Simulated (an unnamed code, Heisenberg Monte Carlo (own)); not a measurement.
# From J_ij to an ordering temperature, by hand: Cr2CdS4

The couplings of Cr2CdS4 come from one DFT run. What ordering temperature do they give in mean field, and can the program's values be reproduced by hand?

Calculated with the unnamed code; PBE with U = 3.5 eV on Cr d; plane-wave spin-polarised DFT, collinear, default PAW files, exchange couplings from one run's states.

The experiments to compare with:

For CdCr2S4, spinel (bulk crystal), “Experimental band structure of the nearly half-metallic CuCr2Se4: An optical and magneto-optical study” (2009, arxiv:0907.5087) quotes earlier work: ordering temperature (ferromagnetic Curie temperature) 85 K [Literature value quoted in the introduction].

## Step 1: Set-up

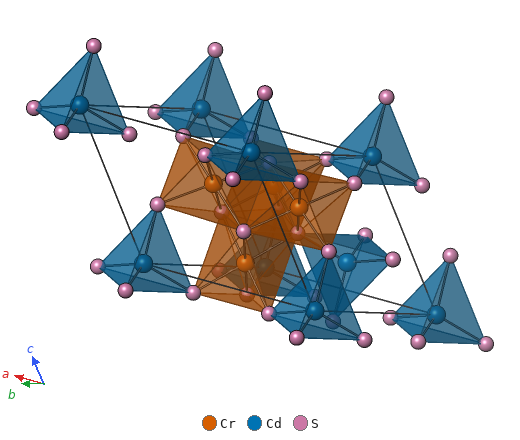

Start, viewed from a free direction; chromium orange, cadmium blue, sulfur pink. Some periodic images of atoms are drawn too.

## Step 2: The couplings

input.yaml reads:

```yaml
crystal:
  lattice:
    - [0.0, 5.1087, 5.1087]
    - [5.1087, 0.0, 5.1087]
    - [5.1087, 5.1087, 0.0]
  atoms:
    - { symbol: Cr, position: [0.625, 0.625, 0.625], spin: 2.9 }
    - { symbol: Cr, position: [0.125, 0.625, 0.625], spin: 2.9 }
    - { symbol: Cr, position: [0.625, 0.625, 0.125], spin: 2.9 }
    - { symbol: Cr, position: [0.625, 0.125, 0.625], spin: 2.9 }
    - { symbol: Cd, position: [0.0, 0.0, 0.0] }
    - { symbol: Cd, position: [0.25, 0.25, 0.25] }
    - { symbol: S, position: [0.3893, 0.3893, 0.3893] }
    - { symbol: S, position: [0.4179, 0.8607, 0.8607] }
    - { symbol: S, position: [0.3893, 0.3893, 0.8321] }
    - { symbol: S, position: [0.8607, 0.4179, 0.8607] }
    - { symbol: S, position: [0.8321, 0.3893, 0.3893] }
    - { symbol: S, position: [0.8607, 0.8607, 0.8607] }
    - { symbol: S, position: [0.3893, 0.8321, 0.3893] }
    - { symbol: S, position: [0.8607, 0.8607, 0.4179] }
magnetization:
  spin_polarized: true
kpoints:
  mp_grid: { grid: [6, 6, 6] }
  band_path:
    path:
      - [0.0, 0.0, 0.0]
      - [0.5, 0.0, 0.5]
      - [0.625, 0.25, 0.625]
      - [0.375, 0.375, 0.75]
      - [0.0, 0.0, 0.0]
      - [0.5, 0.5, 0.5]
      - [0.5, 0.25, 0.75]
    npoints: 11
hamiltonian:
  xc: pbe
  hubbard:
    sites: [{ species: Cr, l: d, u_eff: 3.5, starting_ns: occupation_matrices }]
scf:
  occupations: { method: fermi_dirac, width: 0.1 }
  lower_state_search: "off"
output:
  write_bands: true
  eigenstates:
    nscf_kmesh: { grid: [6, 6, 6] }
    top_band: c144
    exchange_couplings: { magnetic: [{ species: Cr }] }
checkpoint:
  read: ground.run
```

On the command line:

```bash
$ dft run input.yaml --threads 8 --pin off --max-ram 15360MiB --backend cpu --events-out ev --progress --plain --runs-dir out
```

Numbers of over 12 decimals in the logs are rounded to 6 here.

The log of the run:

```text
[...]
k-point 0 ↑: bands = [... 68 lower, 6.4612, 6.8333, 6.8333, 6.8333, 7.0150, 7.0150, 7.0150, 8.5502, ... 18 higher]
  k-point 1 ↑: bands = [... 68 lower, 6.6774, 6.7702, 6.7702, 6.7754, 7.0786, 7.0786, 7.0849, 8.1594, ... 18 higher]
  k-point 2 ↑: bands = [... 68 lower, 6.5831, 6.8657, 6.8657, 6.9912, 7.2242, 7.4286, 7.4286, 7.5143, ... 18 higher]
  k-point 15 ↓: bands = [... 68 lower, 11.6892, 11.6892, 11.8424, 11.8424, 12.0825, 12.0825, 12.1946, 12.1946, ... 18 higher]
Occupation matrices written to <dir>
[key lines of the parts left out:]
SCF converged after 12 iterations
Magnetization: 12.0002 μB (78.0001 up, 65.9999 down)
Free energy (F): -37238.321247 eV
Fermi energy:    9.106413 eV
```

The job ended after 11 min (8 threads of Arm Neoverse V2, shared host; peak memory 4.8 GiB; 84 min of CPU time).

This run about the ferromagnetic state, at constrained moments, gave the couplings below. The convention is E = −Σ J_ij e_i·e_j over ordered pairs of unit vectors, so every pair counts twice and J > 0 favours parallel moments. The Cr atoms that carry the moments see the same couplings, so one of them stands for all; s is +1 for neighbours whose moment is parallel in this state and −1 for opposed ones.

```
distance (Å)  neighbours z   s  J (meV)
        3.61             6  +1      7.6
        6.26            12  +1  0.00858
        7.22             6  +1   -0.524
        7.22             6  +1    -0.34
```

Shells beyond 7.22 Å are left out: from this cut on the running sum stays, over the next shells, within 2.5 % of the sum out to 10.8 Å, so closeness to the program's value is partly built in; the exercise shows the formula.

## Step 3: Mean-field temperature

In mean field each spin sees h = 2 J₀ m along its own direction, with J₀ = Σ z s J (the 2 comes from counting each pair twice). For classical unit spins m = coth x − 1/x with x = h/k_BT, which is x/3 for small x, so order sets in at k_BT = 2 J₀/3.

| distance (Å) | z × s × J | term (meV) | running J₀ (meV) | 2 J₀/3k_B (K) |
| --- | --- | --- | --- | --- |
| 3.61 | 6 × (+1) × (7.6) | 45.6 | 45.6 | 353 |
| 6.26 | 12 × (+1) × (0.00858) | 0.103 | 45.7 | 354 |
| 7.22 | 6 × (+1) × (-0.524) | -3.14 | 42.6 | 329 |
| 7.22 | 6 × (+1) × (-0.34) | -2.04 | 40.5 | 313 |

With k_B = 0.08617 meV/K: T = 2 × 40.52 / (3 × 0.08617) = 313 K. The program, summing all shells, gives 320 K.

## Step 4: Energies of other orders

The energy of a collinear order is −Σ z s J a spin, with the signs s of that order. Summed by program over every pair out to 10.8 Å, against the free energies of self-consistent runs at a smearing of 0.1 eV (meV a magnetic atom, above «ferro ++++»; q in fractions of the reciprocal vectors of the smallest cell):

| typed order | from the couplings | self-consistent | largest moment (μB) |
| --- | --- | --- | --- |
| ferri +++− | 46.5 | 44.0 | 2.91 |
| antiferro ++−− | 62.0 | 58.6 | 2.87 |

## Step 5: Summary of results

```yaml
j0_from_the_table: 40.5 meV
mean_field_temperature_by_hand: 313 K
mean_field_temperature_of_the_program: 320 K
```

What this shows: The table gives J₀ = 40.5 meV and a mean-field temperature of 313 K, 2.0 % from the program's value. Summed by distance, the neighbours at 3.61 Å support the order most, with 45.6 meV. The negative terms, 2 of 4, work against the order and lower J₀ by 5.18 meV together. The couplings miss the energies of the other orders by up to 6 %; leaving out the last 1 Å of pairs moves the sums by up to 0.0354 meV. Fluctuations lower the estimate: 158 K by Tyablikov, 173 K by Monte Carlo (own code), smoothed heat-capacity peak and 186 K by its susceptibility peak, against 320 K in mean field. Possible causes of the miss against experiment: the U used is a customary value.

Caveats: The temperatures are classical; the common factor (S+1)/S = 1.7 would raise each of them and widen every miss. On simple test lattices, Monte Carlo cells of this size put the heat-capacity peak about 5 % under the transition. This exercise is set only for crystals whose listed pairs give the program's mean-field value within 4 %, so that agreement is no test of the method. Temperatures are for classical spins of fixed length. The cell is a database entry; whether it is the phase that this substance takes at low temperature was not checked, so the results belong to this structure alone. The program's own search for lower states was off in the run that this rests on.

Computed beside measured:

| quantity | measured | mean field, by hand | Tyablikov | Monte Carlo (own code), smoothed heat-capacity peak | its susceptibility peak |
| --- | --- | --- | --- | --- | --- |
| ordering temperature (K) | 85 | 313 (+268.8 %) | 158 (+85.9 %) | 173 (+103.1 %) | 186 (+119.1 %) |

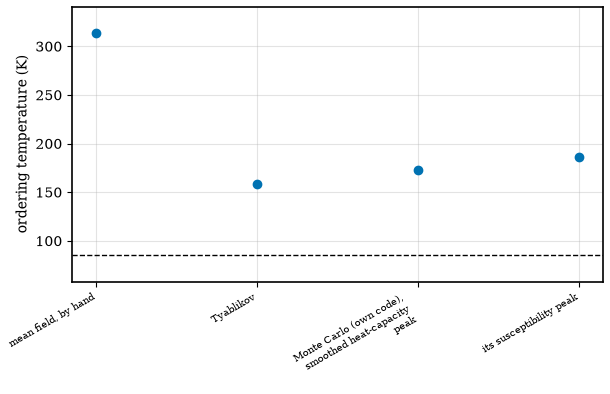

The ordering temperature by level; the dashed line is the measured value.

Measured values from arxiv:0907.5087 (2009).

**Verdict.** For the ordering temperature, of the levels listed nearest comes Tyablikov (+85.9 %, a clear miss) and farthest mean field, by hand (+268.8 %, a clear miss). No cell relaxation is part of this session.

[Logs and program files are shortened in this print: banners, set-up blocks, solver, clock and traceback lines can be left out without a mark of their own.]

[Logs are printed without paths, hosts, clocks, repeated set-up lines and the standing remarks that a program may print on its own settings, such as how far it seeks lower states.]

[Hosts, paths, dates, database ids (printed as entryN), source tags and the programs' standing remarks are cut or masked in the printed files.]

[Where a cell is said to come from a database of computed structures, the database is the Materials Project.]
